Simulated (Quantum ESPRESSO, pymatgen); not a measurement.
# Which functional gets the lattice constants of C right?

C (space group Fd3̄m, No. 227); a = 3.567 Å, as measured (doi:10.1107/S1600576723002819). The cell and the atoms were relaxed at zero pressure with five functionals in Quantum ESPRESSO.

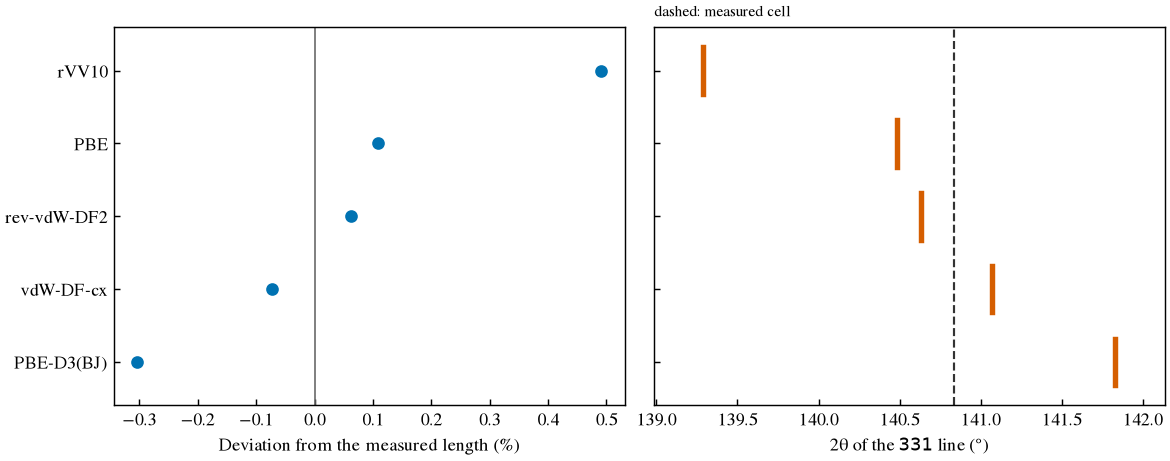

vdW-DF-cx and rev-vdW-DF2 come closest to the measured volume (−0.2 % and +0.2 %); PBE-D3(BJ) gives the smallest cell (−0.9 %) and rVV10 the largest (+1.5 %). The dispersion correction in PBE-D3(BJ) makes the cell's volume 1.2 % smaller than with PBE alone. In a powder pattern that matters: with Cu Kα radiation (1.5418 Å) the (331) line stands at 140.84° for the measured cell and between 139.29° and 141.83° for the computed ones, a smaller cell giving the larger angle. The computed cells leave out thermal expansion and zero-point motion, which usually make a real cell slightly larger; it was measured at 293 K.

| functional | a (Å) | volume (%) |
| --- | --- | --- |
| measured | 3.567 |  |
| PBE-D3(BJ) | 3.556 | −0.9 |
| vdW-DF-cx | 3.564 | −0.2 |
| rev-vdW-DF2 | 3.569 | +0.2 |
| PBE | 3.571 | +0.3 |
| rVV10 | 3.584 | +1.5 |

Wall times of the underlying runs (C), on shared hosts:

| program | run | level | atoms | k-mesh | cutoff | hardware | wall time |
| --- | --- | --- | --- | --- | --- | --- | --- |
| pymatgen | X-ray powder pattern | – | – | – | – | 4 threads of Arm Neoverse V2 | 1.7 s |
| Quantum ESPRESSO's pw.x | cell relaxation | PBE | 2 | 16×16×16 | 544.2 eV | 4 MPI ranks of Arm Neoverse V2 | 2.7 s |
| Quantum ESPRESSO's pw.x | cell relaxation | PBE-D3(BJ) | 2 | 16×16×16 | 544.2 eV | 4 MPI ranks of Arm Neoverse V2 | 3.2 s |
| Quantum ESPRESSO's pw.x | cell relaxation | vdW-DF-cx | 2 | 16×16×16 | 544.2 eV | 4 MPI ranks of Arm Neoverse V2 | 17 s |
| Quantum ESPRESSO's pw.x | cell relaxation | rVV10 | 2 | 16×16×16 | 544.2 eV | 4 MPI ranks of Arm Neoverse V2 | 5.2 s |
| Quantum ESPRESSO's pw.x | cell relaxation | rev-vdW-DF2 | 2 | 16×16×16 | 544.2 eV | 4 MPI ranks of Arm Neoverse V2 | 17 s |

[This study's Quantum ESPRESSO runs used version 7.5.]
